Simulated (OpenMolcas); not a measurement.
# Cr²⁺ among point charges: CASSCF and CASPT2 levels and susceptibility

Aim: the splitting of the states of Cr²⁺ in the field of 4 point charges, its lowest levels with spin-orbit coupling and its magnetic susceptibility.

The numbers are computed with OpenMolcas 26.06 (state-averaged CASSCF and CASPT2, spin-orbit coupling by RASSI with atomic mean-field integrals), except any that are marked as measured or tabulated.

## 1. What is computed

| Quantity | Value |
| --- | --- |
| Species | Cr²⁺ (chromium, Z = 24, 22 electrons) |
| Basis | ANO-RCC-VTZP [6s5p3d2f1g], 59 functions |
| Scalar Hamiltonian | DKH2, point nucleus |
| Inactive shells | 1s 2s 2p 3s 3p |
| Active space | 4 electrons in 5 orbitals (3d) |
| Some configurations of this space | 3d⁴ |
| Orbitals | optimised for each spin and parity, averaged over all roots |

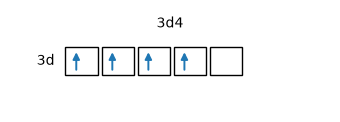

Outer shells as boxes.

The ion sits among 4 point charges of -1.25 e arranged as a square (D4h), 2.1 Å from the ion.

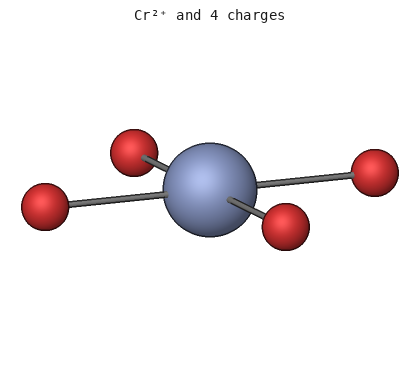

The ion and the point charges (red).

The work runs as a chain of OpenMolcas steps in one folder; each step below is one input file. Labels, J, g values, rates, χT and fits are worked out afterwards by a script from the matrices that RASSI stores. The input lists half of the charges; inversion (Group=XYZ) makes the rest.

## 2. Basis and integrals

The input, a.inp:

```
&GATEWAY
Coord
1

Cr 0.0 0.0 0.0
Basis=ANO-RCC-VTZP
Group=XYZ
NoMove
AngMom=0.0 0.0 0.0
AMFI
XField
2 Angstrom 0
2.100000 0.000000 0.000000 -1.250000
0.000000 2.100000 0.000000 -1.250000
&SEWARD
```

Command:

```bash
> OMP_NUM_THREADS=1 MOLCAS_MEM=1689 MOLCAS_PROJECT=a pymolcas a.inp > a.log
```

Log:

```text
Basis set label: CR.ANO-RCC...6S5P3D2F1G.

      Electronic valence basis set:
      ------------------
      Associated Effective Charge  24.000000 au
      Associated Actual Charge     24.000000 au
      Nuclear Model: Point charge

      Shell  nPrim  nBasis  Cartesian Spherical Contaminant
         s      21       6        X
         p      15       5        X
         d      10       3                 X
         f       6       2                 X
         g       4       1                 X
                  Relativistic Douglas-Kroll-Hess integrals:
                    - DKH order of Hamiltonian: 2
                    - DKH order of Properties : 0
                  Atomic mean-field integrals
```

## 3. Reference wave functions, quintets of even parity, 5 roots

The input, a.inp:

```
&RASSCF
FileOrb=start.orb
Symmetry=1
Spin=5
nActEl=4 0 0
Inactive=3 6
Ras2=5 0
CIRoot=5 5 1
SDav=5
CIMx=300
Iter=120 100
PrWF=0.3
OrbListing=Nothing
MaxOrb=0
>>> COPY $Project.JobIph JOB001
```

start.orb holds the contracted functions of the basis, ordered by shell, or the orbitals of the step before.

Log (excerpt; [...] marks lines left out):

```text
[...]
      Number of active orbitals                  5
[...]
      Spin quantum number                      2.0
[...]
      Active orbitals                            5   0
[...]
      Number of CSFs                             5
      Number of root(s) required                 5
[...]
      Convergence after 11 iterations
[...]
      Natural orbitals and occupation numbers for root  1
      sym 1:   1.000000   1.000000   1.000000   1.000000   0.000000
      Natural orbitals and occupation numbers for root  2
      sym 1:   0.000000   1.000000   1.000000   1.000000   1.000000
      Natural orbitals and occupation numbers for root  3
      sym 1:  -0.000000   1.000000   1.000000   1.000000   1.000000
::    RASSCF root number  1 Total energy:  -1051.42973613
::    RASSCF root number  2 Total energy:  -1051.41748627
::    RASSCF root number  3 Total energy:  -1051.38998763
::    RASSCF root number  4 Total energy:  -1051.38998763
::    RASSCF root number  5 Total energy:  -1051.37933462
```

## 4. CASSCF: triplets of even parity, 45 roots

The input, a.inp:

```
&RASSCF
FileOrb=start.orb
Symmetry=1
Spin=3
nActEl=4 0 0
Inactive=3 6
Ras2=5 0
CIRoot=45 45 1
SDav=45
CIMx=300
Iter=120 100
PrWF=0.3
OrbListing=Nothing
MaxOrb=0
>>> COPY $Project.JobIph JOB002
```

Log (excerpt; [...] marks lines left out):

```text
[...]
      Number of active orbitals                  5
[...]
      Spin quantum number                      1.0
[...]
      Active orbitals                            5   0
[...]
      Number of CSFs                            45
      Number of root(s) required                45
[...]
      Convergence after 10 iterations
[...]
      Natural orbitals and occupation numbers for root  1
      sym 1:   0.960171   0.929221   1.415925   0.592070   0.102613
      Natural orbitals and occupation numbers for root  2
      sym 1:   0.960171   0.592070   1.415925   0.929221   0.102613
      Natural orbitals and occupation numbers for root  3
      sym 1:   1.014892   0.036202   0.978917   0.984995   0.984995
::    RASSCF root number  1 Total energy:  -1051.33465962
::    RASSCF root number  2 Total energy:  -1051.33465962
::    RASSCF root number  3 Total energy:  -1051.33458280
[...]
::    RASSCF root number 27 Total energy:  -1051.27562174
::    RASSCF root number 28 Total energy:  -1051.27430360
::    RASSCF root number 29 Total energy:  -1051.27430360
::    RASSCF root number 30 Total energy:  -1051.27224804
```

## 5. CASSCF: singlets of even parity, 50 roots

The input, a.inp:

```
&RASSCF
FileOrb=start.orb
Symmetry=1
Spin=1
nActEl=4 0 0
Inactive=3 6
Ras2=5 0
CIRoot=50 50 1
SDav=50
CIMx=300
Iter=120 100
PrWF=0.3
OrbListing=Nothing
MaxOrb=0
>>> COPY $Project.JobIph JOB003
```

Command:

```bash
> OMP_NUM_THREADS=1 MOLCAS_MEM=1689 MOLCAS_PROJECT=a pymolcas a.inp > a.log
```

Log (excerpt; [...] marks lines left out):

```text
[...]
      Number of active orbitals                  5
[...]
      Spin quantum number                      0.0
[...]
      Active orbitals                            5   0
[...]
      Number of CSFs                            50
      Number of root(s) required                50
[...]
      Convergence after  9 iterations
[...]
      Natural orbitals and occupation numbers for root  1
      sym 1:   1.011065   1.043829   0.141512   1.043829   0.759765
      Natural orbitals and occupation numbers for root  2
      sym 1:   1.063917   1.099362   0.052765   0.941536   0.842421
      Natural orbitals and occupation numbers for root  3
      sym 1:   1.099362   0.842421   0.941536   1.063917   0.052765
::    RASSCF root number  1 Total energy:  -1051.29199199
::    RASSCF root number  2 Total energy:  -1051.29131537
::    RASSCF root number  3 Total energy:  -1051.29131537
[...]
::    RASSCF root number 27 Total energy:  -1051.22466917
::    RASSCF root number 28 Total energy:  -1051.22352092
::    RASSCF root number 29 Total energy:  -1051.21738731
::    RASSCF root number 30 Total energy:  -1051.21115675
```

## 6. RASSI: spin-orbit coupling between the states

The input, a.inp:

```
&RASSI
NrOfJobIphs=3 5 45 50
1 2 3 4 5
1 2 3 4 5 6 7 8 9 10 11 12 13 14 15 16 17 18 19 20 21 22 23 24 25 26 27
28 29 30 31 32 33 34 35 36 37 38 39 40 41 42 43 44 45
1 2 3 4 5 6 7 8 9 10 11 12 13 14 15 16 17 18 19 20 21 22 23 24 25 26 27
28 29 30 31 32 33 34 35 36 37 38 39 40 41 42 43 44 45 46 47 48 49 50
IphNames
JOB001
JOB002
JOB003
EJob
SpinOrbit
DIPRint=1.0
SOCoupling=1000.0
Subsets=2
Property=9
'ANGMOM' 1 'ANGMOM' 2 'ANGMOM' 3 'MLTPL  1' 1 'MLTPL  1' 2 'MLTPL  1' 3
'AMFI' 1 'AMFI' 2 'AMFI' 3
SOProperty=3
'ANGMOM' 1 'ANGMOM' 2 'ANGMOM' 3
```

Log:

```text
SPIN-FREE ENERGIES:
  (Shifted by EMIN (a.u.) =      -1051.4297361326)

 SF State       Relative EMIN(au)   Rel lowest level(eV)    D:o, cm**(-1)      L_eff

     1             0.0000000000        0.0000000000              0.0000         2.0
     2             0.0122498602        0.3333356764           2688.5335         2.0
     3             0.0397485007        1.0816118060           8723.7875         2.0
     4             0.0397485007        1.0816118060           8723.7875         2.0
     5             0.0504015148        1.3714950874          11061.8539         2.0
     6             0.0950765138        2.5871637401          20866.8828         4.5
     7             0.0950765138        2.5871637401          20866.8828         4.5
     8             0.0951533296        2.5892540035          20883.7419         4.6
     9             0.0987123560        2.6861000471          21664.8579         4.7
    10             0.1045868930        2.8459543427          22954.1698         4.6
    11             0.1057461670        2.8774997953          23208.6010         4.5
    12             0.1057461670        2.8774997953          23208.6010         4.5
    13             0.1072718454        2.9190156191          23543.4487         4.7
    14             0.1077404463        2.9317668997          23646.2947         4.4
    15             0.1134369529        3.0867767387          24896.5334         2.6
    16             0.1134369529        3.0867767387          24896.5334         2.6
    17             0.1168778763        3.1804090358          25651.7288         2.2
    18             0.1176708186        3.2019860950          25825.7595         2.9
    19             0.1208377780        3.2881634494          26520.8268         3.6
    20             0.1208377780        3.2881634494          26520.8268         3.6
    21             0.1242020499        3.3797099525          27259.1991         3.0
    22             0.1260368773        3.4296381482          27661.8972         4.2
    23             0.1260368773        3.4296381482          27661.8972         4.2
    24             0.1325784709        3.6076439800          29097.6110         3.6
    25             0.1344103682        3.6574924444          29499.6660         3.3
    26             0.1357943044        3.6951512678          29803.4049         3.8
    27             0.1357943044        3.6951512678          29803.4049         3.8
    51             0.1377441398        3.7482089904          30231.3443         5.7
    52             0.1384207587        3.7666207291          30379.8450         5.7
    53             0.1384207587        3.7666207291          30379.8450         5.7
    54             0.1391306176        3.7859369742          30535.6410         5.7
    28             0.1409388165        3.8351405739          30932.4948         4.1
    29             0.1423500242        3.8735414907          31242.2191         3.5
    30             0.1423500242        3.8735414907          31242.2191         3.5
    31             0.1430244965        3.8918948159          31390.2486         3.9
    55             0.1505010316        4.0953417017          33031.1584         5.8
    56             0.1509061754        4.1063662265          33120.0772         4.0
    57             0.1513943789        4.1196509193          33227.2255         4.4
    58             0.1530515432        4.1647446589          33590.9310         5.7
    59             0.1530515432        4.1647446589          33590.9310         5.7
Eigenvalues of complex Hamiltonian:
   -----------------------------------
  (Shifted by EMIN (a.u.) =      -1051.4297361326)

 SO State       Relative EMIN(au)   Rel lowest level(eV)    D:o, cm**(-1)     J-value

     1            -0.0001577901        0.0000000000              0.0000         1.5
     2            -0.0001577443        0.0000012457              0.0100         1.5
     3            -0.0000712497        0.0023548851             18.9934         2.2
     4            -0.0000712497        0.0023548851             18.9934         2.2
     5            -0.0000421529        0.0031466468             25.3794         2.3
     6             0.0122000757        0.3362746580           2712.2380         2.3
     7             0.0122283177        0.3370431639           2718.4364         2.2
     8             0.0122283177        0.3370431639           2718.4364         2.2
     9             0.0123122548        0.3393272081           2736.8585         1.5
    10             0.0123122998        0.3393284333           2736.8684         1.5
    11             0.0391107245        1.0685507176           8618.4428         2.1
    12             0.0391107245        1.0685507176           8618.4428         2.1
    13             0.0393051535        1.0738414004           8661.1150         2.4
    14             0.0394488742        1.0777522410           8692.6581         2.7
    15             0.0396623150        1.0835602588           8739.5029         2.8
    16             0.0396623150        1.0835602588           8739.5029         2.8
    17             0.0399524231        1.0914545042           8803.1743         2.6
    18             0.0399565652        1.0915672161           8804.0833         2.6
    19             0.0402735621        1.1001931412           8873.6561         2.2
    20             0.0402735621        1.1001931412           8873.6561         2.2
    21             0.0504041315        1.3758599780          11097.0591         2.4
    22             0.0504041342        1.3758600513          11097.0597         2.4
    23             0.0504492328        1.3770872477          11106.9577         3.0
    24             0.0504492328        1.3770872477          11106.9577         3.0
    25             0.0504641137        1.3774921754          11110.2237         3.2
    26             0.0941677654        2.5667291228          20702.0665         3.3
    27             0.0942764777        2.5696873359          20725.9261         3.8
    28             0.0948155766        2.5843569647          20844.2446         3.5
    29             0.0948155766        2.5843569647          20844.2446         3.5
    30             0.0951889885        2.5945180191          20926.1991         4.8
    31             0.0952281375        2.5955833181          20934.7913         4.8
    32             0.0952281375        2.5955833181          20934.7913         4.8
    33             0.0956136810        2.6060744899          21019.4083         4.0
    34             0.0956610327        2.6073629967          21029.8008         4.1
    35             0.0985893881        2.6870476060          21672.5005         4.1
    36             0.0985893881        2.6870476060          21672.5005         4.1
    37             0.0986397024        2.6884167271          21683.5432         4.3
    38             0.1043352632        2.8434008320          22933.5743         3.1
    39             0.1043352632        2.8434008320          22933.5743         3.1
    40             0.1044593828        2.8467782987          22960.8154         3.2
    41             0.1054404822        2.8734753732          23176.1419         3.9
Weights of the five most important spin-orbit-free states for each spin-orbit state.

 SO State  Total energy (au)           Spin-free states, spin, and weights
 -------------------------------------------------------------------------------------------------------
    1        -0.000158       1 2.0  0.9906    2 2.0  0.0089   16 1.0  0.0001   15 1.0  0.0001    4 2.0  0.0001
    2        -0.000158       1 2.0  0.9906    2 2.0  0.0089   15 1.0  0.0001   16 1.0  0.0001    4 2.0  0.0001
    3        -0.000071       1 2.0  0.9972    2 2.0  0.0023    4 2.0  0.0002   16 1.0  0.0001   21 1.0  0.0001
    4        -0.000071       1 2.0  0.9972    2 2.0  0.0023    3 2.0  0.0002   15 1.0  0.0001   21 1.0  0.0001
    5        -0.000042       1 2.0  0.9995    3 2.0  0.0002    4 2.0  0.0002   21 1.0  0.0001   15 1.0  0.0000
    6         0.012200       2 2.0  0.9991    3 2.0  0.0003    4 2.0  0.0003   18 1.0  0.0001   23 1.0  0.0000
    7         0.012228       2 2.0  0.9969    1 2.0  0.0023    3 2.0  0.0002    4 2.0  0.0002   18 1.0  0.0001
    8         0.012228       2 2.0  0.9969    1 2.0  0.0023    4 2.0  0.0002    3 2.0  0.0002   18 1.0  0.0001
    9         0.012312       2 2.0  0.9905    1 2.0  0.0089    3 2.0  0.0001    4 2.0  0.0001   22 1.0  0.0001
   10         0.012312       2 2.0  0.9905    1 2.0  0.0089    4 2.0  0.0001    3 2.0  0.0001   22 1.0  0.0001
   11         0.039111       4 2.0  0.4976    3 2.0  0.4976    5 2.0  0.0043   17 1.0  0.0004   14 1.0  0.0000
   12         0.039111       3 2.0  0.4976    4 2.0  0.4976    5 2.0  0.0043   17 1.0  0.0004   14 1.0  0.0000
```

These steps took 20 s in all on 1 thread of Arm Neoverse V2, shared host.

Spin-free states, with their symmetry labels:

| state | degeneracy | E (cm-1) | free-ion L (%) |
| --- | --- | --- | --- |
| 5B1 | 1 | 0 | D (100) |
| 5B2 | 1 | 2689 | D (100) |
| 5E | 2 | 8724 | D (100) |
| 5A1 | 1 | 11062 | D (100) |
| 3E | 2 | 20867 | H (64) |
| 3B1 | 1 | 20884 | H (73) |
| 3A2 | 1 | 21665 | H (78) |
| 3A1 | 1 | 22954 | H (61) |
| 3E | 2 | 23209 | H (69) |
| 3B2 | 1 | 23543 | H (76) |
| 3A2 | 1 | 23646 | H (63) |
| 3E | 2 | 24897 | P (41) |
| 3A2 | 1 | 25652 | P (70) |
| 3B1 | 1 | 25826 | F (68) |
| 3E | 2 | 26521 | F (52) |
| 3B2 | 1 | 27259 | F (81) |
| 3E | 2 | 27662 | H (62) |
| 3A1 | 1 | 29098 | G (73) |
| 3A2 | 1 | 29500 | F (61) |
| 3E | 2 | 29803 | G (46) |
| 1A1 | 1 | 30231 | I (88) |
| 1E | 2 | 30380 | I (89) |
| 1B1 | 1 | 30536 | I (89) |
| 3B1 | 1 | 30932 | G (58) |

With spin-orbit coupling:

```csv
E (cm-1),Degeneracy,Label,2S+1,g
0.0,2,,5,0.00 0.00 7.26
19.0,2,E,5,0.00 0.00 3.62
25.4,1,B1,5,
2712,1,B2,5,
2718,2,E,5,0.00 0.00 4.39
2737,2,,5,0.00 0.00 8.76
8618,2,E,5,0.00 0.00 5.96
8661,1,A1,5,
8693,1,A2,5,
8740,2,E,5,0.00 0.00 2.06
8803,1,B1,5,
8804,1,B2,5,
8874,2,E,5,0.00 0.00 10.01
11097,2,,5,0.00 0.00 8.00
11107,2,E,5,0.00 0.00 4.00
11110,1,A1,5,
20702,1,B2,3,
20726,1,B1,3,
20844,2,E,3,0.00 0.00 3.32
20926,1,B2,3,
20935,2,E,3,0.00 0.00 3.47
21019,1,A1,3,
21030,1,A2,3,
21673,2,E,3,0.00 0.00 3.14
```

The table of states holds 24 of 76 computed; the rest, higher up, is left out. Principal g values are given for doublets only; a zero marks a field direction without first-order Zeeman splitting.

Powder χT (cm³ K/mol): 1.79 at 2 K, 2.01 at 5 K, 2.30 at 10 K, 2.57 at 20 K, 2.74 at 50 K, 2.80 at 100 K, 2.82 at 150 K, 2.84 at 200 K, 2.86 at 250 K, 2.87 at 300 K.

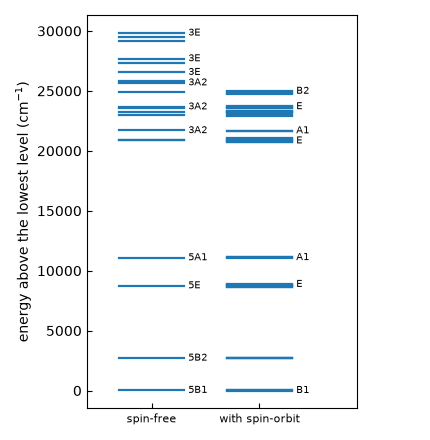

The states in the field without (left) and with (right) spin-orbit coupling.

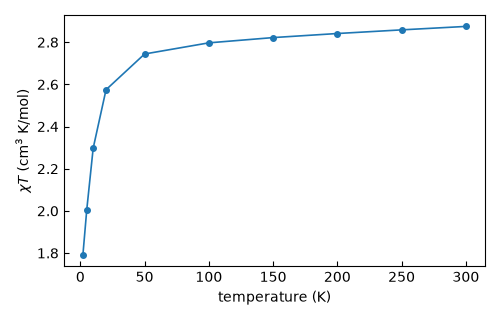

χT against temperature.

## 7. CASPT2: IPEA 0.25, imaginary shift 0.1 (closed shells correlated: 3s 3p)

The input, a.inp:

```
>>> COPY JOB001 $Project.JobIph
&CASPT2
Multistate=5 1 2 3 4 5
NoMult
Frozen=2 3
IPEA=0.25
Imaginary=0.1
MaxIter=60
WThr=0.0 0.3 0.05
PrWF=0.5
NoMix
>>> COPY JOB002 $Project.JobIph
&CASPT2
Multistate=45 1 2 3 4 5 6 7 8 9 10 11 12 13 14 15 16 17 18 19 20 21 22
23 24 25 26 27 28 29 30 31 32 33 34 35 36 37 38 39 40 41 42 43 44 45
NoMult
Frozen=2 3
IPEA=0.25
Imaginary=0.1
MaxIter=60
WThr=0.0 0.3 0.05
PrWF=0.5
NoMix
>>> COPY JOB003 $Project.JobIph
&CASPT2
Multistate=50 1 2 3 4 5 6 7 8 9 10 11 12 13 14 15 16 17 18 19 20 21 22
23 24 25 26 27 28 29 30 31 32 33 34 35 36 37 38 39 40 41 42 43 44 45 46
47 48 49 50
NoMult
Frozen=2 3
IPEA=0.25
Imaginary=0.1
MaxIter=60
WThr=0.0 0.3 0.05
PrWF=0.5
NoMix
```

Log (excerpt; [...] marks lines left out):

```text
[...]
      Active orbitals                            5   0
[...]
      E2 (Variational):          -0.3870004914
      Total energy:           -1051.8167366240
[...]
::    CASPT2 Root  1     Total energy:  -1051.81673662
::    CASPT2 Root  2     Total energy:  -1051.80267830
[...]
::    CASPT2 Root 27     Total energy:  -1051.64489154
::    CASPT2 Root 28     Total energy:  -1051.64458593
::    CASPT2 Root 29     Total energy:  -1051.63536363
::    CASPT2 Root 30     Total energy:  -1051.62869631
```

This run took 12 s in all on 1 thread of Arm Neoverse V2, shared host.

SS-CASPT2: lowest energy less the reference's lowest, -0.3870 hartree; reference weights 0.918 to 0.948.

Spin-free states, with their symmetry labels:

| state | degeneracy | E (cm-1) | free-ion L (%) |
| --- | --- | --- | --- |
| 5B1 | 1 | 0 | D (100) |
| 5B2 | 1 | 3085 | D (100) |
| 5E | 2 | 9121 | D (100) |
| 5A1 | 1 | 12088 | D (100) |
| 3E | 2 | 16887 | H (64) |
| 3B1 | 1 | 17499 | H (73) |
| 3A2 | 1 | 18119 | H (78) |
| 3A1 | 1 | 19404 | H (61) |
| 3E | 2 | 19434 | H (69) |
| 3A2 | 1 | 19494 | H (63) |
| 3E | 2 | 19550 | P (41) |
| 3B2 | 1 | 20725 | H (76) |
| 3A2 | 1 | 20838 | P (70) |
| 3B1 | 1 | 21583 | F (68) |
| 3B2 | 1 | 22679 | F (81) |
| 3E | 2 | 22907 | F (52) |
| 3A1 | 1 | 24197 | G (73) |
| 3E | 2 | 24269 | H (62) |
| 1A1 | 1 | 25094 | I (88) |
| 3A2 | 1 | 25252 | F (61) |
| 1E | 2 | 25387 | I (89) |
| 1B1 | 1 | 25884 | I (89) |
| 3E | 2 | 26519 | G (46) |
| 3B1 | 1 | 26564 | G (58) |

With spin-orbit coupling:

```tsv
E (cm-1)	Degeneracy	Label	2S+1	g
0	2		5	0.00 0.00 7.35
17	2	E	5	0.00 0.00 3.67
23	1	B1	5	
3110	1	B2	5	
3110	2	E	5	0.00 0.00 4.34
3130	2		5	0.00 0.00 8.67
9010	2	E	5	0.00 0.00 5.96
9060	1	A1	5	
9090	1	A2	5	
9140	2	E	5	0.00 0.00 2.04
9200	1	B1	5	
9200	1	B2	5	
9270	2	E	5	0.00 0.00 10.01
12120	2		5	0.00 0.00 8.00
12120	2	E	5	0.00 0.00 4.00
12130	1	A1	5	
16730	1	B2	3	
16750	1	B1	3	
16910	2	E	3	0.00 0.00 3.46
17040	1	A1	3	
17050	1	A2	3	
17510	2	E	3	0.00 0.00 3.45
17530	1	B2	3	
18120	2	E	3	0.00 0.00 3.11
```

Powder χT (cm³ K/mol): 1.85 at 2 K, 2.08 at 5 K, 2.38 at 10 K, 2.63 at 20 K, 2.78 at 50 K, 2.82 at 100 K, 2.84 at 150 K, 2.86 at 200 K, 2.88 at 250 K, 2.89 at 300 K.

## 8. The methods side by side

A. CASSCF
B. SS-CASPT2, IPEA 0.25, imaginary shift 0.1 (closed shells correlated: 3s 3p)

| method | ground state | first state of that spin (cm-1) | first gap with spin-orbit (cm-1) | χT at 300 K |
| --- | --- | --- | --- | --- |
| A | 5B1 | 5B2 2689 | 19.0 | 2.87 |
| B | 5B1 | 5B2 3085 | 17.4 | 2.89 |

## 9. What came out

| quantity | value |
| --- | --- |
| method | SS-CASPT2, IPEA 0.25, imaginary shift 0.1 (closed shells correlated: 3s 3p) |
| spin-free ground state | 5B1, 1-fold in its orbital part |
| first state of the same spin within the active space | 5B2 at 3090 cm⁻¹ |
| lowest level | 2-fold, g = 0.00, 0.00, 7.35 |
| next level | 17.4 cm⁻¹ |
| χT at 300 K | 2.89 cm³ K/mol |
| effective moment at 300 K | 4.81 μB |

Cost by method:

| method | time of its own steps | time with the reference |
| --- | --- | --- |
| A. CASSCF | 20 s | 20 s |
| B. SS-CASPT2, IPEA 0.25, imaginary shift 0.1, +3s 3p | 12 s | 32 s |

Times are of one thread on a shared host.

The spin-free ground state (5B1) comes to 100 % from free-ion D terms and keeps the highest spin of the shell. χT at 300 K is 2.89, against 3.01 cm³ K/mol for the spin alone; near agreement at one temperature doesn't show that the orbital moment is quenched. An active space of the d shell alone favours high spin; real ions in strong fields can be low spin. The field of point charges can differ much from that of real complexes. With metal d orbitals alone active, the gaps between spin states are rough; where two lie within a few thousand cm-1, their order is open. Point charges carry no covalency, so the field is a model and not that of real ligands.
